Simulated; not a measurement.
# AlMe2(CN) (C₃H₆AlN): single points with varied inputs

Aim: run AlMe2(CN) (C₃H₆AlN) under a spread of inputs, and see what each costs and gives.

Method: the settings change from run to run; program: unnamed code, Gaussian basis.

### Step 1. The relaxed structure

An earlier PBE0-D4/def2-SVP relaxation fixed the geometry.

11 atoms, charge 0, spin multiplicity 1.

Atoms are counted from 1 here; the program's logs count them from 0.

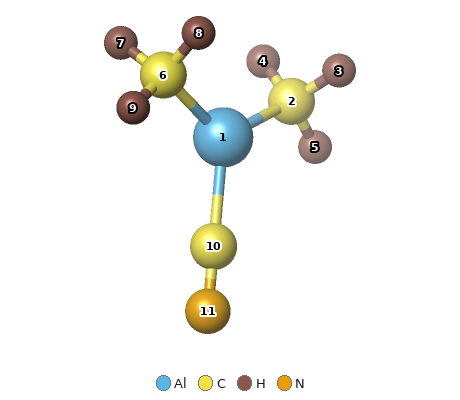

The geometry (aluminium blue, carbon yellow, hydrogen brown, nitrogen amber); atoms are numbered from 1 in the order of the file.

Geometry (Å):

```
Al   -0.1456   -0.2496    0.0045
C     1.7949   -0.3614   -0.0112
H     2.2164    0.0605    0.9179
H     2.2211    0.2318   -0.8384
H     2.1657   -1.3935   -0.1066
C    -1.1968    1.3854    0.0016
H    -1.0510    1.9401   -0.9419
H    -0.8774    2.0655    0.8098
H    -2.2762    1.2029    0.1169
C    -1.1322   -1.9390    0.0194
N    -1.7190   -2.9425    0.0279
```

### Step 2. r2SCAN0/6-31G*

This run has density fitting with def2-universal-jkfit, a grid of angular degree 11.

File in.yaml:

```yaml
crystal:
  periodic: [false, false, false]
  atoms:
    - {symbol: Al, position_ang: [-0.145557, -0.249588, 0.004539]}
    - {symbol: C, position_ang: [1.794925, -0.361446, -0.011203]}
    - {symbol: H, position_ang: [2.216423, 0.060478, 0.917914]}
    - {symbol: H, position_ang: [2.221062, 0.231768, -0.838371]}
    - {symbol: H, position_ang: [2.165728, -1.393541, -0.106561]}
    - {symbol: C, position_ang: [-1.196774, 1.385399, 0.001609]}
    - {symbol: H, position_ang: [-1.051015, 1.940054, -0.941873]}
    - {symbol: H, position_ang: [-0.877367, 2.065477, 0.809760]}
    - {symbol: H, position_ang: [-2.276232, 1.202892, 0.116922]}
    - {symbol: C, position_ang: [-1.132217, -1.939007, 0.019357]}
    - {symbol: N, position_ang: [-1.718996, -2.942477, 0.027917]}
basis:
  gaussian: {orbitals: "6-31G*", fitting: {mean_field: def2-universal-jkfit}, final_grid: {core_spheres: 5, valence_spheres: 4, degree: 11}}
hamiltonian: {xc: {name: r2SCAN0}}
scf: {omitted_lower_state_checks: [starts]}
output: {forces: true}
```

Launch:

```sh
$ dft run in.yaml --threads 4 --pin off --events-out ev --progress --plain --max-ram 3916MiB
```

The program printed:

```text
Functional definition: r2SCAN0
  name "r2SCAN0"
  cite "Bursch, Neugebauer, Ehlert & Grimme, J. Chem. Phys. 156, 134105 (2022) doi:10.1063/5.0086040"
  cite "Furness, Kaplan, Ning, Perdew & Sun, J. Phys. Chem. Lett. 11, 8208 (2020) doi:10.1021/acs.jpclett.0c02405"
  cite "Furness, Kaplan, Ning, Perdew & Sun, J. Phys. Chem. Lett. 11, 9248 (2020) doi:10.1021/acs.jpclett.0c03077"
  parent r2scan
  parameter a = 0.25
  parameter k0 = 0.174
  parameter k1 = 0.065
  parameter a1 = 4.9479
  exchange = (1 - a)*r2scan_x(k0 = k0, k1 = k1, a1 = a1) + a*exact_x
  correlation = r2scan_c
these checks for a lower state are left out or cut short: starts
538 factors; integrals over basis functions are off by at most 8.5e-2 eV
mean field evaluation 1: about -11282.8811 eV, gradient 6.0e1 eV
mean field evaluation 2: about -11278.9945 eV, gradient 7.1e1 eV
mean field evaluation 4: about -11291.2628 eV, gradient 2.2e0 eV
mean field evaluation 8: about -11291.2650 eV, gradient 8.2e-2 eV
mean field -11291.26503991 eV, -414.9463367225 hartree, gradient 7.5e-5 eV, S^2 0.000000; 0 other end points of the search recorded, 0 dependent functions left out
the calculation of the forces begins
reference -11291.26505161 eV, -414.9463371524 hartree; 22, 22 occupied and 69, 69 virtual orbitals, 538 factors
Total energy: -11291.26505161 eV, -414.9463371524 hartree
Atom 0 at    -0.145557    -0.249588     0.004539 Å, force    -0.083669    -0.142597    -0.007203 eV/Å
Atom 1 at     1.794925    -0.361446    -0.011203 Å, force     0.324781     0.019894     0.014407 eV/Å
Atom 2 at     2.216423     0.060478     0.917914 Å, force    -0.141879    -0.125519    -0.278371 eV/Å
Atom 3 at     2.221062     0.231768    -0.838371 Å, force    -0.119663    -0.194835     0.199373 eV/Å
Atom 4 at     2.165728    -1.393541    -0.106561 Å, force    -0.059520     0.318915     0.043416 eV/Å
Atom 5 at    -1.196774     1.385399     0.001609 Å, force    -0.141068     0.288924    -0.011730 eV/Å
Atom 6 at    -1.051015     1.940054    -0.941873 Å, force    -0.033081    -0.181725     0.283417 eV/Å
Atom 7 at    -0.877367     2.065477     0.809760 Å, force    -0.116063    -0.199106    -0.193594 eV/Å
Atom 8 at    -2.276232     1.202892     0.116922 Å, force     0.305620     0.103371    -0.050134 eV/Å
Atom 9 at    -1.132217    -1.939007     0.019357 Å, force    -0.148391    -0.251436     0.003398 eV/Å
Atom 10 at    -1.718996    -2.942477     0.027917 Å, force     0.212934     0.364115    -0.002977 eV/Å
Dipole moment:     0.448735     0.768141    -0.005858 e Å
Checks for a lower state left out: starts
```

Run time: 0.7 s. Hardware: 4 threads of Arm Neoverse V2, shared host.

Largest force 0.422 eV/Å, dipole 4.27 D.

### Step 3. B3LYP5/cc-pVDZ

Changes to in.yaml since step 2:

```diff
@@ -15,5 +15,3 @@
 basis:
-  gaussian: {orbitals: "6-31G*", fitting: {mean_field: def2-universal-jkfit}, final_grid: {core_spheres: 5, valence_spheres: 4, degree: 11}}
-hamiltonian: {xc: {name: r2SCAN0}}
-scf: {omitted_lower_state_checks: [starts]}
-output: {forces: true}
+  gaussian: {orbitals: cc-pVDZ}
+hamiltonian: {xc: {name: B3LYP5}}
```

The command is unchanged.

The program printed:

```text
Functional definition: B3LYP5
  name "B3LYP5"
  cite "Stephens, Devlin, Chabalowski & Frisch, J. Phys. Chem. 98, 11623 (1994) doi:10.1021/j100096a001"
  cite "Becke, Phys. Rev. A 38, 3098 (1988) doi:10.1103/PhysRevA.38.3098"
  cite "Lee, Yang & Parr, Phys. Rev. B 37, 785 (1988) doi:10.1103/PhysRevB.37.785"
  cite "Vosko, Wilk & Nusair, Can. J. Phys. 58, 1200 (1980) doi:10.1139/p80-159"
  parameter a0 = 0.2
  parameter ax = 0.72
  parameter ac = 0.81
  exchange = (1 - a0 - ax)*slater_x + ax*b88_x + a0*exact_x
  correlation = (1 - ac)*vwn5_c + ac*lyp_c
1355 factors; their error is unknown
mean field evaluation 1: about -11279.2869 eV, gradient 7.3e1 eV
mean field evaluation 2: about -11269.0496 eV, gradient 9.3e1 eV
mean field evaluation 4: about -11292.2795 eV, gradient 4.2e0 eV
mean field evaluation 8: about -11292.3235 eV, gradient 4.3e-2 eV
mean field evaluation 16: about -11292.3599 eV, gradient 8.2e-5 eV
mean field -11292.35987435 eV, -414.9865711460 hartree, gradient 8.2e-5 eV, S^2 0.000000; 0 other end points of the search recorded, 0 dependent functions left out
reference -11292.36012920 eV, -414.9865805113 hartree; 22, 22 occupied and 82, 82 virtual orbitals, 1355 factors
Total energy: -11292.36012920 eV, -414.9865805113 hartree
```

Wall time 0.75 s (4 threads of Arm Neoverse V2, shared host).

### Step 4. wB97X-V/def2-TZVP

Changes to in.yaml since step 3:

```diff
@@ -15,3 +15,4 @@
 basis:
-  gaussian: {orbitals: cc-pVDZ}
-hamiltonian: {xc: {name: B3LYP5}}
+  gaussian: {orbitals: def2-TZVP}
+hamiltonian: {xc: {name: wB97X-V}}
+scf: {omitted_lower_state_checks: [starts]}
```

The command is unchanged.

The program printed:

```text
Functional definition: wB97X-V
  name "wB97X-V"
  cite "Mardirossian & Head-Gordon, Phys. Chem. Chem. Phys. 16, 9904 (2014) doi:10.1039/C3CP54374A"
  cite "Becke, J. Chem. Phys. 107, 8554 (1997) doi:10.1063/1.475007"
  cite "Vydrov & Van Voorhis, J. Chem. Phys. 133, 244103 (2010) doi:10.1063/1.3521275"
  parameter omega = 0.3/bohr
  parameter cx = 0.167
  parameter cx1 = 0.603
  parameter cx2 = 1.194
  parameter css0 = 0.556
  parameter css1 = -0.257
  parameter cos0 = 1.219
  parameter cos1 = -1.850
  parameter b = 6.0
  parameter c = 0.01
  exchange = spin_sum(e_x_unif_sr(omega)*poly(b97_u_x, 1 - cx, cx1, cx2)) + cx*exact_x_sr(omega) + exact_x_lr(omega)
  correlation = spin_sum(e_c_pw_same_spin*poly(b97_u_same, css0, css1))
      + integral(e_c_pw_opposite_spin*poly(b97_u_opposite, cos0, cos1)) + vv10(b, c)
these checks for a lower state are left out or cut short: starts
1218 factors; their error is unknown
336 factors; integrals over basis functions are off by at most 1.1e-5 eV
mean field evaluation 1: about -11288.3558 eV, gradient 5.8e1 eV
mean field evaluation 2: about -11289.7848 eV, gradient 5.3e1 eV
mean field evaluation 4: about -11295.6247 eV, gradient 2.5e0 eV
mean field evaluation 8: about -11295.6491 eV, gradient 4.4e-2 eV
mean field -11295.64909148 eV, -415.1074476458 hartree, gradient 4.9e-5 eV, S^2 0.000000; 0 other end points of the search recorded, 0 dependent functions left out
reference -11295.64908929 eV, -415.1074475653 hartree; 22, 22 occupied and 175, 175 virtual orbitals, 1218 factors
Total energy: -11295.64908929 eV, -415.1074475653 hartree
Checks for a lower state left out: starts
```

Run time: 3.9 s. Hardware: 4 threads of Arm Neoverse V2, shared host.

### Step 5. wB97M-V/6-31++G**

This run has relativity set to scalar, high accuracy.

Changes to in.yaml since step 4:

```diff
@@ -15,4 +15,6 @@
 basis:
-  gaussian: {orbitals: def2-TZVP}
-hamiltonian: {xc: {name: wB97X-V}}
+  gaussian: {orbitals: "6-31++G**"}
+hamiltonian: {xc: {name: wB97M-V}, pseudopotentials: {relativity: scalar}}
+accuracy: high
 scf: {omitted_lower_state_checks: [starts]}
+output: {forces: true}
```

The command is unchanged.

The program printed:

```text
Functional definition: wB97M-V
  name "wB97M-V"
  cite "Mardirossian & Head-Gordon, J. Chem. Phys. 144, 214110 (2016) doi:10.1063/1.4952647"
  cite "Becke, J. Chem. Phys. 107, 8554 (1997) doi:10.1063/1.475007"
  cite "Vydrov & Van Voorhis, J. Chem. Phys. 133, 244103 (2010) doi:10.1063/1.3521275"
  # Of w^i u^j: cxij and so on, Table III.
  parameter omega = 0.3/bohr
  parameter cx = 0.15
  parameter cx01 = 1.007
  parameter cx10 = 0.259
  parameter css00 = 0.443
  parameter css04 = -1.437
  parameter css10 = -4.535
  parameter css20 = -3.390
  parameter css43 = 4.278
  parameter cos00 = 1.000
  parameter cos10 = 1.358
  parameter cos20 = 2.924
  parameter cos21 = -8.812
  parameter cos60 = -1.390
  parameter cos61 = 9.142
  parameter b = 6.0
  parameter c = 0.01
  gx(w, u) = 1 - cx + cx01*u + cx10*w
  gss(w, u) = css00 + css04*u^4 + css10*w + css20*w^2 + css43*w^4*u^3
  gos(w, u) = cos00 + cos10*w + (cos20 + cos21*u)*w^2 + (cos60 + cos61*u)*w^6
  exchange = spin_sum(e_x_unif_sr(omega)*gx(b97_w, b97_u_x)) + cx*exact_x_sr(omega) + exact_x_lr(omega)
  correlation = spin_sum(e_c_pw_mod_same_spin*gss(b97_w, b97_u_same))
      + integral(e_c_pw_mod_opposite_spin*gos(b97_w_opposite, b97_u_opposite)) + vv10(b, c)
these checks for a lower state are left out or cut short: starts
2863 factors; integrals over basis functions are off by at most 8.2e-9 eV
585 factors; integrals over basis functions are off by at most 6.0e-9 eV
mean field evaluation 1: about -11297.1733 eV, gradient 6.3e1 eV
mean field evaluation 2: about -11299.4802 eV, gradient 5.5e1 eV
mean field evaluation 4: about -11306.2347 eV, gradient 2.5e0 eV
mean field evaluation 8: about -11306.3248 eV, gradient 9.9e-2 eV
mean field evaluation 16: about -11306.3248 eV, gradient 7.6e-5 eV
mean field -11306.32482273 eV, -415.4997735330 hartree, gradient 2.1e-8 eV, S^2 0.000000; 0 other end points of the search recorded, 0 dependent functions left out
the calculation of the forces begins
reference -11306.32483195 eV, -415.4997738719 hartree; 22, 22 occupied and 113, 113 virtual orbitals, 2863 factors
Total energy: -11306.32483195 eV, -415.4997738719 hartree
Relativity: scalar
Atom 0 at    -0.145557    -0.249588     0.004539 Å, force     0.042715     0.072610    -0.008750 eV/Å
Atom 1 at     1.794925    -0.361446    -0.011203 Å, force     0.239117    -0.010511     0.002304 eV/Å
Atom 2 at     2.216423     0.060478     0.917914 Å, force    -0.076797    -0.089312    -0.182920 eV/Å
Atom 3 at     2.221062     0.231768    -0.838371 Å, force    -0.083626    -0.122960     0.166642 eV/Å
Atom 4 at     2.165728    -1.393541    -0.106561 Å, force    -0.083131     0.219237     0.019583 eV/Å
Atom 5 at    -1.196774     1.385399     0.001609 Å, force    -0.126842     0.203279     0.001054 eV/Å
Atom 6 at    -1.051015     1.940054    -0.941873 Å, force    -0.035684    -0.109414     0.186044 eV/Å
Atom 7 at    -0.877367     2.065477     0.809760 Å, force    -0.069961    -0.135256    -0.162994 eV/Å
Atom 8 at    -2.276232     1.202892     0.116922 Å, force     0.231473     0.035514    -0.023257 eV/Å
Atom 9 at    -1.132217    -1.939007     0.019357 Å, force     0.007677     0.014631     0.001671 eV/Å
Atom 10 at    -1.718996    -2.942477     0.027917 Å, force    -0.044942    -0.077817     0.000622 eV/Å
Dipole moment:     0.461956     0.790666    -0.005974 e Å
Checks for a lower state left out: starts
```

It took 34 s on 4 threads of Arm Neoverse V2, shared host; peak memory 1 GiB.

Largest force 0.240 eV/Å, dipole 4.40 D.

### Step 6. The runs in one table

```
            level  charge  multiplicity  geometry  functions  energy (eV)    time
   r2SCAN0/6-31G*       0             1   relaxed         91   -11291.265   0.7 s
   B3LYP5/cc-pVDZ       0             1   relaxed        104   -11292.360  0.75 s
wB97X-V/def2-TZVP       0             1   relaxed        197   -11295.649   3.9 s
wB97M-V/6-31++G**       0             1   relaxed        135   -11306.325    34 s
```

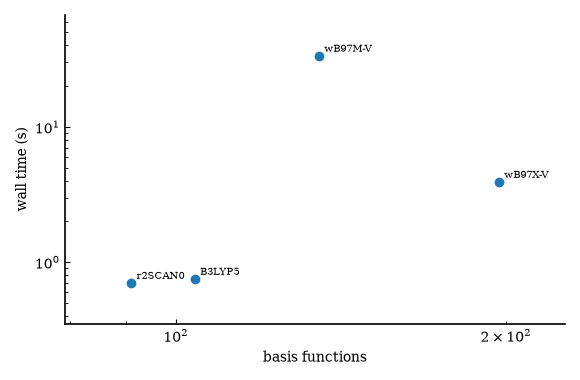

Wall time against the number of basis functions (shared host).

### Step 7. Results

| quantity | value |
| --- | --- |
| runs | 4 |
| quickest | r2SCAN0/6-31G*, 0.7 s |
| slowest | wB97M-V/6-31++G**, 34 s |
| spread of total energies, same state and geometry | 15.1 eV |
| dipole, same state and geometry | 4.27 to 4.40 D |

wB97M-V/6-31++G** took 48 times as long as r2SCAN0/6-31G*. The jobs differ in tasks and options as well as level. Total energies at one charge and spin differ by 15 eV between levels, so only differences within one level mean anything. Some of these runs are scalar-relativistic and others not, which shifts the totals of all-electron atoms past neon by eV; core potentials, where a basis has them, take the core out of the total altogether. At the PBE0-D4/def2-SVP geometry and in the same state, runs without warnings or point charges leave forces up to 0.42 eV/Å (r2SCAN0/6-31G*).
